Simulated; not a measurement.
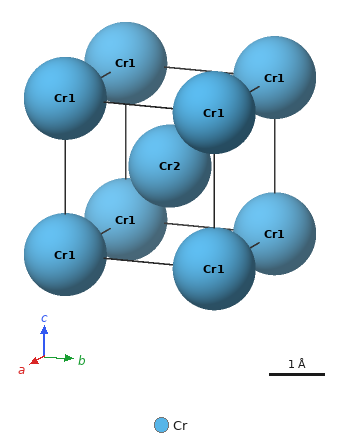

**Figure 1.** The structure (spheres-only view of the cell of the calculation, seen slightly off an axis; atoms are numbered from 1 in the order of the input).

Single-point calculation, with input and output: Cr

- system: Cr (Im-3m, 2 atoms in the cell)
- method: DFT, PBE+U, all-electron LAPW, scalar-relativistic, Ueff = 3 eV on Cr d, spin-polarised

The structure derives from a Materials Project entry. It belongs to a series of runs on one base structure; here: second moment reversed; U = 3 eV on Cr d, LAPW. Figures and captions count atoms from 1; the log counts them from 0 in places.

### Input file
```yaml
crystal:
  lattice:
    - [2.9688993551, 0.0, 0.0]
    - [0.0, 2.9688993551, 0.0]
    - [0.0, 0.0, 2.9688993551]
  atoms:
    - { symbol: Cr, position: [0.0, 0.0, 0.0], spin: -3.0 }
    - { symbol: Cr, position: [0.5, 0.5, 0.5], spin: -3.0 }
magnetization:
  spin_polarized: true
kpoints:
  mp_grid: { grid: [11, 11, 11] }
scf:
  occupations: { method: fermi_dirac, width: 0.05 }
hamiltonian:
  xc: pbe
  pseudopotentials: { kind: all_electron, lapw: { basis_error: 0.001 } }
  hubbard: { sites: [{ species: Cr, l: d, u_eff: 3 }] }
output:
  forces: true
  stress: true
  eigenvalues: true
  hubbard: { sites: [{ species: Cr, l: d }] }
  populations: true
  dos: { projected: true, de: 0.1, e_range: [-10, 8] }
```

Hardware: 1 thread of Arm Neoverse V2, 24 GiB of memory available, shared host.

Command:
```bash
dft run input.yaml --threads 1 --pin off --max-ram 3072MiB --backend cpu --events-out ev --progress --plain --runs-dir out
```

### Output
```
Cr: projections on atomic orbitals take those of the free atom 1s2 2s2 2p6 3s2 3p6 3d5 4s1, of charge +0.00 (hamiltonian.pseudopotentials.projection_atoms)
LAPW: plane waves up to 8.594 Å⁻¹, error target 1.0e-3 eV per atom; small_component_spin mean_spin; Cr in spheres of 1.286 Å, 14 of its electrons in bands, Dirac shells [] (how accurate: hamiltonian.pseudopotentials.lapw.basis_error, Limitations)
Engine: dft, aarch64-unknown-linux-gnu
Pseudopotentials: kind: all_electron
Pseudopotential: Cr, LAPW, valence charge 14, lapw/all_electron/scalar/gaussian/Cr, Koelling and Harmon's equation, gaussian nucleus
Functional definition: PBE
  parameter kappa = 0.804
  parameter beta = 0.06672455060314922
  exchange = pbe_x(kappa = kappa, mu = beta*pi^2/3)
  correlation = pbe_c(beta = beta)
Crystal: 2 atoms, lattice volume = 26.169 Å³
Basis set: ecut = 281.3917891273843 eV, 257 PW (Γ), exchange–correlation at level 2
Bands: 21, of which v1, the nominal top of the filled ones, is band 14 counted from 1 (13 counted from 0)
Symmetry: 96 space group operations
Space group: Im-3m (ITA 229), of the structure as read, at distance tolerance 3.0e-5 Å
Magnetic group: BNS 229.140 (UNI 1642), of the structure as read, at distance tolerance 3.0e-5 Å
k-points: 56 of 1331
Non-local potential: Cr, projectors of the file, none
Initial density: superposition of atomic densities (chi_scale 0.1, normalization cell)
Starting moments: Σ|m| = 6 μB on 2 of 2 sites
Initial wavefunctions: plane waves of lowest kinetic energy (no species holds an atomic orbital)
Functional: x = pbe(κ = 0.804, μ = 0.2195149727645171), c = pbe(β = 0.06672455060314922)
iter 1 solved again at ethr=2.32e-3 eV; its pass at ethr=1.00e-1 eV (dr2=6.51e-1 eV) is discarded
SCF iter   1: F=—  HF=-57185.155947 eV  |F-HF|=—  |Δ(HF+E_count)|=         —  Δρ=4.12e-2 (↑3.55e-2 ↓4.12e-2)  dr2=6.53e-1  dr2_m=1.03e-1  M=-4.961 μB ∫|m|=4.962 μB  β_m=0.30  ethr=2.32e-3  ⟨swp⟩=2.1  Hψ=15524  notcnv=0
preconditioner: auto → none  [metal: Δε(μ)=0.017 eV  Ē_g=6.701 eV  σ=0.050 eV  W_gap=0.09  n_scr=6 (ndim 8)  ℏωp=25.1 eV  f_vac=0.000  D(μ)=4.96/eV (n_scr^D=80)  sad-step TF]
iter 2 solved again at ethr=1.85e-4 eV; its pass at ethr=2.32e-3 eV (dr2=5.17e-2 eV) is discarded
SCF iter   2: F=—  HF=-57183.692009 eV  |F-HF|=—  |Δ(HF+E_count)|=    1.46e0  Δρ=2.87e-2 (↑2.87e-2 ↓1.99e-2)  dr2=5.18e-2  dr2_m=1.30e-1  M=-6.672 μB ∫|m|=6.673 μB  β_m=1.00  ethr=1.85e-4  ⟨swp⟩=2.0  Hψ=12121  notcnv=0
SCF iter   3: F=—  HF=-57184.000269 eV  |F-HF|=—  |Δ(HF+E_count)|=   3.08e-1  Δρ=1.52e-2 (↑1.52e-2 ↓1.18e-2)  dr2=1.50e-2  dr2_m=3.97e-2  M=-7.258 μB ∫|m|=7.258 μB  β_m=1.00  ethr=1.85e-4  ⟨swp⟩=2.5  Hψ=7425  notcnv=0
SCF iter   4: F=—  HF=-57184.134051 eV  |F-HF|=—  |Δ(HF+E_count)|=   1.34e-1  Δρ=3.42e-3 (↑3.01e-3 ↓3.42e-3)  dr2=6.30e-3  dr2_m=7.64e-5  M=-7.272 μB ∫|m|=7.272 μB  β_m=1.00  ethr=5.37e-5  ⟨swp⟩=3.0  Hψ=7573  notcnv=0
SCF iter   5: F=—  HF=-57184.164116 eV  |F-HF|=—  |Δ(HF+E_count)|=         —  Δρ=6.83e-3 (↑5.23e-3 ↓6.83e-3)  dr2=1.55e-3  dr2_m=8.21e-3  M=-7.537 μB ∫|m|=7.537 μB  β_m=1.00  ethr=2.25e-5  ⟨swp⟩=2.9  Hψ=7852  notcnv=0
the basis was enlarged: its passes take 445.1 KiB over the memory plan, 2 of 2 planned eigensolver slots
SCF iter   6: F=—  HF=-57184.198855 eV  |F-HF|=—  |Δ(HF+E_count)|=   3.47e-2  Δρ=2.37e-3 (↑1.75e-3 ↓2.37e-3)  dr2=5.60e-4  dr2_m=8.20e-4  M=-7.627 μB ∫|m|=7.627 μB  β_m=1.00  ethr=5.54e-6  ⟨swp⟩=2.9  Hψ=7017  notcnv=0
SCF iter   7: F=—  HF=-57184.219130 eV  |F-HF|=—  |Δ(HF+E_count)|=   2.03e-2  Δρ=8.19e-4 (↑3.23e-4 ↓8.19e-4)  dr2=1.86e-4  dr2_m=1.85e-5  M=-7.631 μB ∫|m|=7.631 μB  β_m=0.30  ethr=2.00e-6  ⟨swp⟩=3.0  Hψ=7394  notcnv=0
Mixer restart at iter 7: flushing history
spin-set hold released at iteration 7 (site moments contracting): the magnetisation degrees of freedom join the quasi-Newton model from the next iteration; the mixer history was flushed
SCF iter   8: F=—  HF=-57184.229970 eV  |F-HF|=—  |Δ(HF+E_count)|=   1.08e-2  Δρ=9.74e-4 (↑9.53e-4 ↓9.74e-4)  dr2=2.10e-6  dr2_m=2.22e-4  M=-7.676 μB ∫|m|=7.676 μB  β_m=0.47  ethr=6.63e-7  ⟨swp⟩=2.7  Hψ=7037  notcnv=0
SCF iter   9: F=—  HF=-57184.239749 eV  |F-HF|=—  |Δ(HF+E_count)|=   9.78e-3  Δρ=1.26e-3 (↑1.18e-3 ↓1.26e-3)  dr2=1.32e-5  dr2_m=3.54e-4  M=-7.710 μB ∫|m|=7.710 μB  β_m=0.49  ethr=7.50e-9  ⟨swp⟩=3.6  Hψ=7395  notcnv=0
SCF iter  10: F=—  HF=-57184.245488 eV  |F-HF|=—  |Δ(HF+E_count)|=   5.74e-3  Δρ=1.22e-3 (↑9.57e-4 ↓1.22e-3)  dr2=7.64e-5  dr2_m=2.60e-4  M=-7.756 μB ∫|m|=7.756 μB  β_m=0.71  ethr=7.50e-9  ⟨swp⟩=3.7  Hψ=7501  notcnv=0
SCF iter  11: F=—  HF=-57184.246476 eV  |F-HF|=—  |Δ(HF+E_count)|=   9.88e-4  Δρ=8.07e-5 (↑8.07e-5 ↓8.02e-5)  dr2=1.87e-7  dr2_m=1.48e-6  M=-7.779 μB ∫|m|=7.780 μB  β_m=0.85  ethr=7.50e-9  ⟨swp⟩=3.8  Hψ=8300  notcnv=0
SCF iter  12: F=—  HF=-57184.246483 eV  |F-HF|=—  |Δ(HF+E_count)|=   6.99e-6  Δρ=1.84e-5 (↑1.84e-5 ↓1.61e-5)  dr2=1.33e-8  dr2_m=6.62e-8  M=-7.781 μB ∫|m|=7.782 μB  β_m=0.93  ethr=6.67e-10  ⟨swp⟩=3.0  Hψ=7244  notcnv=0
SCF iter  13: F=-57184.246484 eV  HF=-57184.246484 eV  |F-HF|=6.98e-10  |Δ(HF+E_count)|=   4.74e-7  Δρ=1.06e-6 (↑8.97e-7 ↓1.06e-6)  dr2=1.39e-11  dr2_m=2.24e-10  M=-7.782 μB ∫|m|=7.782 μB  ethr=4.77e-11  ⟨swp⟩=3.2  Hψ=7476  notcnv=0
SCF 1 converged in 13 iterations: F = -57184.246484 eV  dr2 = 1.39e-11
Initial density: read from a saved state, or passed on in memory by an earlier SCF of this step, an earlier step, the calling program or the single point that the run made first
Starting moments: Σ|m| = 6 μB on 2 of 2 sites; this step starts from the density that it was given
Initial wavefunctions: those read from a saved state, or passed on in memory by an earlier step or the calling program
iter 1 solved again at ethr=1.00e-12 eV; its pass at ethr=3.57e-6 eV (dr2=4.86e-12 eV) is discarded
SCF iter   1: F=—  HF=-57184.246484 eV  |F-HF|=—  |Δ(HF+E_count)|=         —  Δρ=1.06e-6 (↑8.97e-7 ↓1.06e-6)  dr2=1.47e-11  dr2_m=2.23e-10  M=-7.782 μB ∫|m|=7.782 μB  ethr=1.07e-12 (applied; sched 1.00e-12)  ⟨swp⟩=5.4  Hψ=20857  notcnv=0  reapply=7
the basis was enlarged: its passes take 445.1 KiB over the memory plan, 2 of 2 planned eigensolver slots
eigensolver tolerance schedule calibrated: the retry pair's looser diagonalisation under-reported the residual by θ = 0.67 (0.10/decade); ethr = c·dr2/N_el runs at the constant in force after the calibration composes with the one it found (an armed cap, an earlier calibration), c = 9.6e-2
preconditioner: auto → none  [metal: Δε(μ)=0.008 eV  Ē_g=7.231 eV  σ=0.050 eV  W_gap=0.04  n_scr=6 (ndim 8)  ℏωp=25.1 eV  f_vac=0.000  D(μ)=1.50/eV (n_scr^D=18)]
SCF iter   2: F=—  HF=-57187.138233 eV  |F-HF|=—  |Δ(HF+E_count)|=    2.89e0  Δρ=2.75e-2 (↑2.62e-2 ↓2.75e-2)  dr2=4.42e-1  dr2_m=5.98e-4  M=0.060 μB ∫|m|=0.214 μB  ethr=3.42e-6  ⟨swp⟩=4.1  Hψ=10362  notcnv=0
SCF iter   3: F=—  HF=-57184.210168 eV  |F-HF|=—  |Δ(HF+E_count)|=    2.93e0  Δρ=6.11e-3 (↑2.98e-3 ↓6.11e-3)  dr2=9.79e-3  dr2_m=1.95e-3  M=-0.075 μB ∫|m|=0.096 μB  ethr=5.88e-5  ⟨swp⟩=3.3  Hψ=9006  notcnv=0
iter 4 solved again at ethr=5.26e-8 eV; its pass at ethr=4.13e-6 eV (dr2=1.54e-5 eV) is discarded
SCF iter   4: F=—  HF=-57184.163766 eV  |F-HF|=—  |Δ(HF+E_count)|=   4.64e-2  Δρ=2.74e-4 (↑2.14e-4 ↓2.74e-4)  dr2=1.54e-5  dr2_m=7.58e-6  M=-0.001 μB ∫|m|=0.010 μB  ethr=5.26e-8  ⟨swp⟩=2.1  Hψ=12549  notcnv=0
an SCF towards the filling of the open d shells in which the orbitals that avoid the neighbouring atoms hold both spins ahead of the others, with the run's symmetry operations kept, reached no lower state that the run goes on to. This is no proof of a minimum
WARN: an SCF from antiferromagnetic starting moments (3.50, -3.50 Bohr magnetons, atom by atom) was not made, by what the run has read of turns of its moments that order reads lower: the deck asks for what bars it, or types moments that do (magnetization.spin_polarized, in the input reference, names some of the keys), or the run goes by scf.lower_state_search: light, the default, which as a rule tries one only behind a close that has lost an order of both signs, or on which an open d or half-filled 4f shell of a PAW file has lost a moment that was set nearer to Hund's than to what is left; or, under a Hubbard U, one that names an f shell that the input leaves bare beside given moments, or a larger moment for a shell of low spin that is given one. standard, with a start from the atoms, tries one behind each close (in a relaxation, ahead of its steps or at their end). To set out from that order, type those moments (crystal.atoms[].spin; where shells were raised to Hund's moment, beside crystal.symmetry.detect: false) under scf.lower_state_search: light. The bands of the close that named these starting moments, or of the one ahead of a search that led to it (under cold or Methfessel-Paxton smearing those of the Gaussian ahead of it) read a cost of -872.94 meV for the turn to them, carried on from a small turn (-872.94 by the pairs of d shells alone)
SCF converged after 13 iterations
Magnetization: -7.7821 μB (10.1090 up, 17.8910 down)
Absolute magnetization: 7.7824 μB (∫|ρ↑−ρ↓|)
Spin contamination: 0.0553 ħ² per cell (⟨S²⟩ above its minimum at these occupations)
Per-site moments (μB) at R_I (Å): [(-3.6502760452190515, 1.2855711122414115), (-3.6502760452190515, 1.2855711122414115)]
Free energy (F): -57184.246484 eV
Harris-Foulkes:  -57184.246484 eV  (|F-HF|=6.98e-10)
Internal energy: -57184.233744 eV  (E = F + TS)
E sigma→0 (E₀):  -57184.240114 eV
Entropy (-TS):   -0.012740 eV (-6.370 meV/atom)
Fermi energy:    17.837554 eV
--- Per-component energies (eV) ---
  E_band       = -315.189420
  E_kinetic    = 57880.378163
  E_xc         = -2665.019012
  E_hubbard    = 2.886472  (on-site DFT+U / exact-exchange correction)
  E_vhub       = -9.586625  (the Hubbard potential's part of the band-sum identity)
  E_electrostatic = -112402.479367  (all electrons and nuclei)
  E_smearing   = -0.012740  (= −TS)
  E_closure    = 0.000000  (closes the sum)
  E_atoms      = -57172.486459  (free atoms, spherical and without spin; not in F)
  Σ components = -57184.246484   (vs F -57184.246484, Δ=0.00e0)
  Basis errors (estimates in eV, not in F): energy 2.2e-4 per atom: plane waves 1.9e-4 (1.0e-4 summed), levels above the bands 5.3e-71, relativity 1.1e-8, radial functions 2.9e-5, core shells 3.0e-8; eigenvalues (radial functions only) 1.3e-6; not estimated: angular momenta, meshes, grids; target (lapw.basis_error) 1.0e-3; muffin-tin radii Cr 1.286 Å
--- Forces (eV/Å), atoms counted from 1 ---
  atom   1  Cr    -0.00000000     0.00000000     0.00000000
  atom   2  Cr    -0.00000000     0.00000000    -0.00000000
  max |Σ_I F_I| component: 6.90e-31 eV/Å
--- Stress (GPa, compression-positive) ---
       54.259752      -0.000000      -0.000000
       -0.000000      54.259752       0.000000
       -0.000000       0.000000      54.259752
  P = ⅓ Tr σ = 54.2598 GPa (542.598 kbar)
--- Band table (eV; the first three rows and the last of 112) ---
  k-point 0 ↑: bands = ["-50.8176", "-50.5755", "-22.3508", "-22.3508", "-22.3508", "-21.8648", "-21.8648", "-21.8648", "10.8017", "16.5941", "16.5941", "20.8383", "20.8383", "20.8383", "22.3459", "22.3459", "24.0486", "24.0486", "24.0486", "28.0956", "28.0956"]
  k-point 1 ↑: bands = ["-50.8119", "-50.5795", "-22.3505", "-22.3398", "-22.3398", "-21.8855", "-21.8738", "-21.8738", "10.9675", "16.6580", "16.6886", "20.8187", "20.8187", "20.8968", "22.2028", "22.3993", "23.7331", "23.7331", "23.9761", "27.4020", "28.5799"]
  k-point 2 ↑: bands = ["-50.7947", "-50.5911", "-22.3477", "-22.3083", "-22.3083", "-21.9432", "-21.9002", "-21.9002", "11.4558", "16.7903", "16.9683", "20.7764", "20.7764", "21.0687", "21.7916", "22.5419", "23.0623", "23.0623", "23.7663", "25.9449", "29.7525"]
  k-point 55 ↓: bands = ["-54.2263", "-54.2253", "-25.8119", "-25.7672", "-25.7672", "-25.6720", "-25.6720", "-25.6257", "13.5794", "13.7250", "13.7250", "13.9265", "13.9265", "13.9716", "17.1230", "17.1230", "17.1255", "17.1255", "24.4295", "25.4351", "25.4351"]
Occupation matrices written to [file]
--- Löwdin populations: 2 sites ---
  site symbol       q [e]    m [muB]
     0     Cr     23.9190    -3.8561
     1     Cr     23.9190    -3.8561
  spilling = 0.003375 (of n_electrons = 48.000000)
--- Occupation matrices: 2 shells (run DFT+U table (ortho-atomic); ε = 9.56e-4) ---
  Cr0 d_3D: site group Oh (m-3m)
  Cr0 d_3D up     Tr n = 0.6178  λ = 0.077 0.077 0.077 0.194 0.194  [3× xz 0.33 (T2g 1.00) T2g(1.00) | 2× z2 0.50 (Eg 1.00) Eg(1.00)]
  Cr0 d_3D dn     Tr n = 4.5020  λ = 0.862 0.862 0.862 0.958 0.958  [3× xz 0.33 (T2g 1.00) T2g(1.00) | 2× z2 0.50 (Eg 1.00) Eg(1.00)]
  Cr1 d_3D: site group Oh (m-3m)
  Cr1 d_3D up     Tr n = 0.6178  λ = 0.077 0.077 0.077 0.194 0.194  [3× xz 0.33 (T2g 1.00) T2g(1.00) | 2× z2 0.50 (Eg 1.00) Eg(1.00)]
  Cr1 d_3D dn     Tr n = 4.5020  λ = 0.862 0.862 0.862 0.958 0.958  [3× xz 0.33 (T2g 1.00) T2g(1.00) | 2× z2 0.50 (Eg 1.00) Eg(1.00)]
  Tr n, λ and their labels are of the run-group-symmetrised matrices; stabiliser: 96 of 192 elements of G0×{1,Θ} (closed), max defect 2.3e-15 at τ = 2.0e-4
```

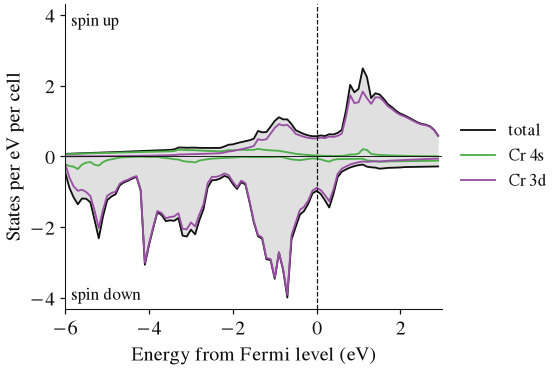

**Figure 2.** Density of states (projected on atomic shells), with energies from the Fermi level. There are states at the Fermi level: a metal at this level of theory.

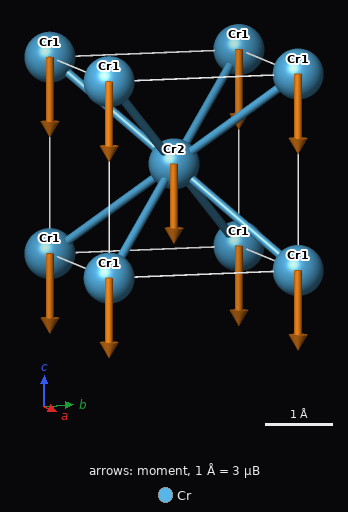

**Figure 3.** Magnetic moments of the sites as orange arrows (ball-and-stick view of the cell of the calculation, seen slightly off an axis; atoms are numbered from 1 in the order of the input); small moments hardly show. The run is collinear, so the axis drawn is arbitrary. Site moments: Cr1, Cr2 (−3.65 μB). They are counted near the atoms and needn't add up to the moment of the cell.

### Key numbers

| quantity | value |
| --- | --- |
| outcome | converged |
| space group (tolerance 0.01 Å) | Im-3m (229) |
| electrons in bands (core shells apart) | 28 |
| free energy | −57184.2465 eV |
| Fermi energy | 17.838 eV |
| net moment of the cell | −7.78 μB |
| integrated absolute moment | 7.78 μB |
| pressure | 54.26 GPa |
| electronic character | metal |
| largest force (length of the vector) | under 0.001 eV/Å |
| wall time | 73 s |
| peak memory | 0.58 GiB |

### Notes

The electronic state found may not be the lowest one. Warnings of the run: another magnetic order may lie lower. The cell is under a pressure of 54 GPa at this level, so it is not at its equilibrium volume.
